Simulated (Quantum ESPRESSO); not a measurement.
# Band extrema and thermoelectric coefficients of SiO2, part 5 of 6

Wanted: the gap, valleys, effective masses and constant-relaxation-time transport of SiO2.

Quantum ESPRESSO 7.5; DFT PBEsol, scalar-relativistic, plane waves, GBRV ultrasoft pseudopotentials.

So far, gap on the ground-state mesh (eV): step 2 (a first look on a coarse mesh) 5.63; step 3 (relaxing cell and atoms, occupations fixed, SCF threshold …) 5.59. The relaxed cell has a = 5.028, c = 7.002 Å (conventional setting).

## 6. Bands along a path

The levels are followed along a path through the zone.

A path through the symmetry points, for the eye.

The input, bands.in:

```
&control
  verbosity = 'high'
   calculation = 'bands'
   prefix = 'x'
   outdir = './tmp'
   pseudo_dir = './pseudo'
/
&system
  nbnd = 50
   ibrav = 0
   nat = 12
   ntyp = 2
   ecutwfc = 45.0
   ecutrho = 270.0
   occupations = 'fixed'
/
&electrons
  diago_full_acc = .true.
  diago_thr_init = 1.0d-9
   conv_thr = 1.0d-12
   mixing_beta = 0.7
   electron_maxstep = 100
/
ATOMIC_SPECIES
 Si     28.0850  Si.upf
 O      15.9990  O.upf
CELL_PARAMETERS angstrom
     5.028090426    0.000000000    0.000000000
     0.000000000    5.028090426    0.000000000
     0.000000000    0.000000000    7.002093355
ATOMIC_POSITIONS crystal
 Si     0.798537069   0.798537069   0.500000000
 Si     0.701462931   0.298537069   0.250000000
 Si     0.201462931   0.201462931   0.000000000
 Si     0.298537069   0.701462931   0.750000000
 O      0.260611201   0.397178757   0.821159965
 O      0.102821243   0.760611201   0.571159965
 O      0.739388799   0.602821243   0.321159965
 O      0.897178757   0.239388799   0.071159965
 O      0.760611201   0.102821243   0.428840035
 O      0.602821243   0.739388799   0.678840035
 O      0.239388799   0.897178757   0.928840035
 O      0.397178757   0.260611201   0.178840035
K_POINTS crystal
 75
   0.000000000  0.000000000  0.000000000 1
   0.000000000  0.062500000  0.000000000 1
   0.000000000  0.125000000  0.000000000 1
   0.000000000  0.187500000  0.000000000 1
   0.000000000  0.250000000  0.000000000 1
   0.000000000  0.312500000  0.000000000 1
   0.000000000  0.375000000  0.000000000 1
   0.000000000  0.437500000  0.000000000 1
      [... 67 more points cut here ...]
```

The run is started by

```sh
> OMP_NUM_THREADS=1 mpirun -n 4 pw.x -nk 4 -in bands.in > bands.out
```

The log of the run:

```text
[banner, memory and clock lines left out]
Program PWSCF v.7.5

     Atomic positions and unit cell read from directory:
     ./tmp/x.save/

     Message from routine setup:
     using ibrav=0 with symmetry is DISCOURAGED, use correct ibrav instead

     G-vector sticks info

     bravais-lattice index     =            0
     lattice parameter (alat)  =       9.5017  a.u.
     unit-cell volume          =    1194.6224 (a.u.)^3
     number of atoms/cell      =           12
     number of atomic types    =            2
     number of electrons       =        64.00
     number of Kohn-Sham states=           50
     kinetic-energy cutoff     =      45.0000  Ry
     charge density cutoff     =     270.0000  Ry
     Exchange-correlation= SLA  PW   PSX  PSC
                           (   1   4  10   8   0   0   0)

     celldm(1)=   9.501714  celldm(2)=   0.000000  celldm(3)=   0.000000
     celldm(4)=   0.000000  celldm(5)=   0.000000  celldm(6)=   0.000000

     crystal axes: (cart. coord. in units of alat)
               a(1) = (   1.000000   0.000000   0.000000 )
               a(2) = (   0.000000   1.000000   0.000000 )
               a(3) = (   0.000000   0.000000   1.392595 )

     reciprocal axes: (cart. coord. in units 2 pi/alat)
               b(1) = (  1.000000  0.000000  0.000000 )
               b(2) = (  0.000000  1.000000  0.000000 )
               b(3) = (  0.000000  0.000000  0.718084 )

     PseudoPot. # 1 for Si read from file:
     ./pseudo/Si.upf
     Pseudo is Ultrasoft + core correction, Zval =  4.0
     Using radial grid of  899 points,  6 beta functions with:
                l(1) =   0
                l(2) =   0
                l(3) =   1
                l(4) =   1
                l(5) =   2
                l(6) =   2
     Q(r) pseudized with  8 coefficients,  rinner =    0.900   0.900   0.900
                                                       0.900   0.900

     PseudoPot. # 2 for O  read from file:
     ./pseudo/O.upf
     Pseudo is Ultrasoft + core correction, Zval =  6.0
     Using radial grid of  737 points,  5 beta functions with:
                l(1) =   0
                l(2) =   0
                l(3) =   1
                l(4) =   1
                l(5) =   2
     Q(r) pseudized with  8 coefficients,  rinner =    0.900   0.900   0.900
                                                       0.900   0.900

     atomic species   valence    mass     pseudopotential
     Si                4.00    28.08500     Si( 1.00)
     O                 6.00    15.99900     O ( 1.00)

      8 Sym. Ops. (no inversion) found ( 6 have fractional translation)

   Cartesian axes

     site n.     atom                  positions (alat units)
         1        Si     tau(   1) = (   0.7985371   0.7985371   0.6962975  )
         2        Si     tau(   2) = (   0.7014629   0.2985371   0.3481487  )
         3        Si     tau(   3) = (   0.2014629   0.2014629   0.0000000  )
         4        Si     tau(   4) = (   0.2985371   0.7014629   1.0444462  )
         5        O      tau(   5) = (   0.2606112   0.3971788   1.1435432  )
         6        O      tau(   6) = (   0.1028212   0.7606112   0.7953945  )
         7        O      tau(   7) = (   0.7393888   0.6028212   0.4472457  )
         8        O      tau(   8) = (   0.8971788   0.2393888   0.0990970  )
         9        O      tau(   9) = (   0.7606112   0.1028212   0.5972005  )
        10        O      tau(  10) = (   0.6028212   0.7393888   0.9453492  )
        11        O      tau(  11) = (   0.2393888   0.8971788   1.2934979  )
        12        O      tau(  12) = (   0.3971788   0.2606112   0.2490517  )

   Crystallographic axes

     site n.     atom                  positions (cryst. coord.)
         1        Si     tau(   1) = (  0.7985371  0.7985371  0.5000000  )
         2        Si     tau(   2) = (  0.7014629  0.2985371  0.2500000  )
         3        Si     tau(   3) = (  0.2014629  0.2014629  0.0000000  )
         4        Si     tau(   4) = (  0.2985371  0.7014629  0.7500000  )
         5        O      tau(   5) = (  0.2606112  0.3971788  0.8211600  )
         6        O      tau(   6) = (  0.1028212  0.7606112  0.5711600  )
         7        O      tau(   7) = (  0.7393888  0.6028212  0.3211600  )
         8        O      tau(   8) = (  0.8971788  0.2393888  0.0711600  )
         9        O      tau(   9) = (  0.7606112  0.1028212  0.4288400  )
        10        O      tau(  10) = (  0.6028212  0.7393888  0.6788400  )
        11        O      tau(  11) = (  0.2393888  0.8971788  0.9288400  )
        12        O      tau(  12) = (  0.3971788  0.2606112  0.1788400  )

     number of k points=    75
                       cart. coord. in units 2pi/alat
        k(    1) = (   0.0000000   0.0000000   0.0000000), wk =   0.0266667
        k(    2) = (   0.0000000   0.0625000   0.0000000), wk =   0.0266667
        k(    3) = (   0.0000000   0.1250000   0.0000000), wk =   0.0266667
        k(    4) = (   0.0000000   0.1875000   0.0000000), wk =   0.0266667
        k(    5) = (   0.0000000   0.2500000   0.0000000), wk =   0.0266667
        k(    6) = (   0.0000000   0.3125000   0.0000000), wk =   0.0266667
        [...]

                       cryst. coord.
        k(    1) = (   0.0000000   0.0000000   0.0000000), wk =   0.0266667
        k(    2) = (   0.0000000   0.0625000   0.0000000), wk =   0.0266667
        k(    3) = (   0.0000000   0.1250000   0.0000000), wk =   0.0266667
        k(    4) = (   0.0000000   0.1875000   0.0000000), wk =   0.0266667
        k(    5) = (   0.0000000   0.2500000   0.0000000), wk =   0.0266667
        k(    6) = (   0.0000000   0.3125000   0.0000000), wk =   0.0266667
        [...]

     Dense  grid:    89561 G-vectors     FFT dimensions: (  50,  50,  72)

     Smooth grid:    48729 G-vectors     FFT dimensions: (  48,  48,  60)

     Dynamical RAM for                 wfc:       4.65 MB

     Dynamical RAM for     wfc (w. buffer):       4.65 MB

     Dynamical RAM for           str. fact:       2.73 MB

     Dynamical RAM for           local pot:       0.00 MB

     Dynamical RAM for          nlocal pot:      16.35 MB

     Dynamical RAM for                qrad:       2.64 MB

     Dynamical RAM for          rho,v,vnew:       8.22 MB

     Dynamical RAM for           G-vectors:       5.50 MB

     Dynamical RAM for          h,s,v(r/c):       0.46 MB

     Dynamical RAM for          <psi|beta>:       0.13 MB

     Dynamical RAM for                 psi:       9.29 MB

     Dynamical RAM for                hpsi:       9.29 MB

     Dynamical RAM for                spsi:       9.29 MB

     Dynamical RAM for      wfcinit/wfcrot:       9.35 MB

     Dynamical RAM for           addusdens:      67.30 MB

     Check: negative core charge=   -0.000002

     The potential is recalculated from file :
     ./tmp/x.save/charge-density

     Starting wfcs are   48 randomized atomic wfcs +    2 random wfcs

     Band Structure Calculation
     Davidson diagonalization with overlap

     Computing kpt #:     1  of    19 on this pool

     Computing kpt #:     2  of    19 on this pool

     Computing kpt #:     3  of    19 on this pool

     Computing kpt #:     4  of    19 on this pool

     Computing kpt #:     5  of    19 on this pool

     Computing kpt #:     6  of    19 on this pool

     Computing kpt #:     7  of    19 on this pool

     Computing kpt #:     8  of    19 on this pool

     Computing kpt #:     9  of    19 on this pool

     Computing kpt #:    10  of    19 on this pool

     Computing kpt #:    11  of    19 on this pool

     Computing kpt #:    12  of    19 on this pool

     Computing kpt #:    13  of    19 on this pool

     Computing kpt #:    14  of    19 on this pool

     Computing kpt #:    15  of    19 on this pool

     Computing kpt #:    16  of    19 on this pool

     Computing kpt #:    17  of    19 on this pool

     Computing kpt #:    18  of    19 on this pool

     Computing kpt #:    19  of    19 on this pool

     ethr =  1.00E-09,  avg # of iterations = 49.7

     End of band structure calculation

          k = 0.0000 0.0000 0.0000 (  6081 PWs)   bands (ev):

   -18.2142 -17.3200 -17.3200 -16.1557 -16.1184 -16.1160 -16.1022 -16.1022
    -8.4500  -6.3279  -6.3279  -4.7047  -4.6058  -4.6058  -4.1176  -3.9626
    -1.8616  -1.8505  -1.8505  -1.2962  -1.2177  -0.9435  -0.7411  -0.6897
    -0.6897  -0.2275  -0.2275  -0.1555   0.3907   0.7816   0.7816   1.0715
     6.6570   9.7411   9.7411  10.0716  10.0716  10.5062  10.7980  11.9641
    11.9931  11.9931  12.1872  12.3058  12.6050  13.1290  13.1290  13.5437
    13.5437  13.8815

          k = 0.0000 0.0625 0.0000 (  6087 PWs)   bands (ev):

   -18.2061 -17.3285 -17.3104 -16.1563 -16.1238 -16.1168 -16.1127 -16.1023
    -8.4283  -6.3498  -6.3047  -4.6945  -4.6164  -4.5989  -4.1199  -3.9650
    -1.9272  -1.8430  -1.7974  -1.2806  -1.2196  -0.9355  -0.7430  -0.7239
    -0.6861  -0.2675  -0.2116  -0.1235   0.3785   0.7675   0.7779   1.0593
     6.6998   9.7510   9.7568  10.0614  10.0749  10.5339  10.8093  11.6730
    11.9871  12.1570  12.1927  12.3113  12.6883  13.0583  13.1484  13.4554
    13.6097  13.9386

          k = 0.0000 0.1250 0.0000 (  6085 PWs)   bands (ev):

   -18.1819 -17.3536 -17.2815 -16.1620 -16.1579 -16.1245 -16.1155 -16.1026
    -8.3646  -6.4140  -6.2366  -4.6656  -4.6480  -4.5775  -4.1279  -3.9718
    -2.0015  -1.8217  -1.7503  -1.2477  -1.2245  -0.9147  -0.8215  -0.7391
    -0.6745  -0.3313  -0.1660  -0.0922   0.3501   0.7274   0.7669   1.0236
[...]
13.7750  13.9904

          k = 0.0000 0.1875 0.0000 (  6094 PWs)   bands (ev):

[...]
7.0215   9.8196   9.8629  10.0795  10.0845  10.6845  10.8654  10.9786
    11.8809  12.1369  12.1408  12.4363  12.6551  13.1246  13.2361  13.2999
    13.9799  14.0084

     [... levels at further points cut ...]
          k = 0.5000 0.5000 0.3590 (  6120 PWs)   bands (ev):

   -17.2886 -17.2886 -17.2886 -17.2886 -16.1722 -16.1722 -16.1722 -16.1722
    -6.3586  -6.3586  -6.3586  -6.3586  -3.9955  -3.9955  -3.9955  -3.9955
    -1.8929  -1.8929  -1.8929  -1.8929  -1.1579  -1.1579  -1.1579  -1.1579
    -0.2721  -0.2721  -0.2721  -0.2721   0.4428   0.4428   0.4428   0.4428
    10.1436  10.1436  10.1436  10.1436  10.7027  10.7027  10.7027  10.7027
    11.2111  11.2111  11.2111  11.2111  13.7577  13.7577  13.7577  13.7577
    14.0304  14.0304

     XML data file, pseudopotentials, collected wavefunctions
```

Run time: 2.1 min. Hardware: 4 MPI ranks of Arm Neoverse V1, shared host; peak memory 0.13 GiB.

Electronic bands along the path, in eV, zero at the Fermi or highest occupied level of the dense run; v1 is the highest filled band, c1 the lowest empty one:

```tsv
point	v4	v3	v2	v1	c1	c2	c3	c4
Γ	-0.68	-0.29	-0.29	0.00	5.59	8.67	8.67	9.00
X	-0.65	-0.65	-0.48	-0.48	7.59	7.59	9.12	9.12
M	-0.59	-0.59	-0.55	-0.55	8.56	8.56	8.66	8.66
Γ	-0.68	-0.29	-0.29	0.00	5.59	8.67	8.67	9.00
Z	-0.53	-0.53	-0.39	-0.39	6.81	6.81	9.26	9.26
R	-0.93	-0.93	-0.18	-0.18	7.84	7.84	8.85	8.85
A	-0.63	-0.63	-0.63	-0.63	9.07	9.07	9.07	9.07
Z	-0.53	-0.53	-0.39	-0.39	6.81	6.81	9.26	9.26
jump to X	-0.65	-0.65	-0.48	-0.48	7.59	7.59	9.12	9.12
R	-0.93	-0.93	-0.18	-0.18	7.84	7.84	8.85	8.85
jump to M	-0.59	-0.59	-0.55	-0.55	8.56	8.56	8.66	8.66
A	-0.63	-0.63	-0.63	-0.63	9.07	9.07	9.07	9.07
```

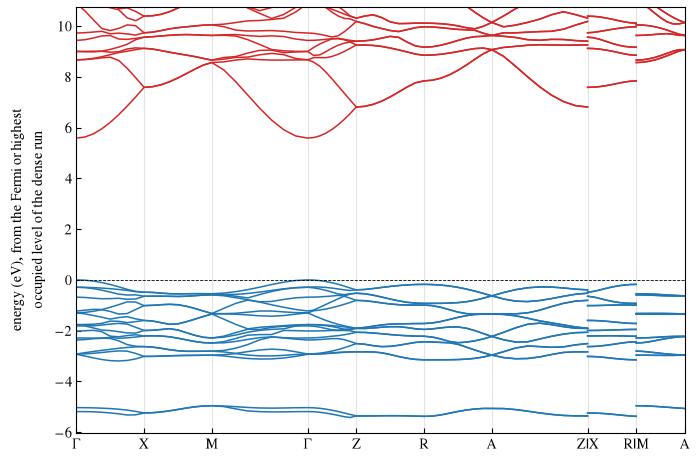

Electronic bands along the path; lines of filled and empty bands in two colours.

The path shows a direct gap of 5.59 eV (valence top at Γ, conduction bottom at Γ).

(Continued in part 6 of 6.)

[Launcher and loader lines and one remark on files are left out of these logs.]

[Logs are printed without paths, hosts, clocks, repeated set-up lines and the standing remarks that a program may print on its own settings, such as how far it seeks lower states.]

[Hosts, paths, dates, database ids (printed as entryN), source tags and the programs' standing remarks are cut or masked in the printed files.]
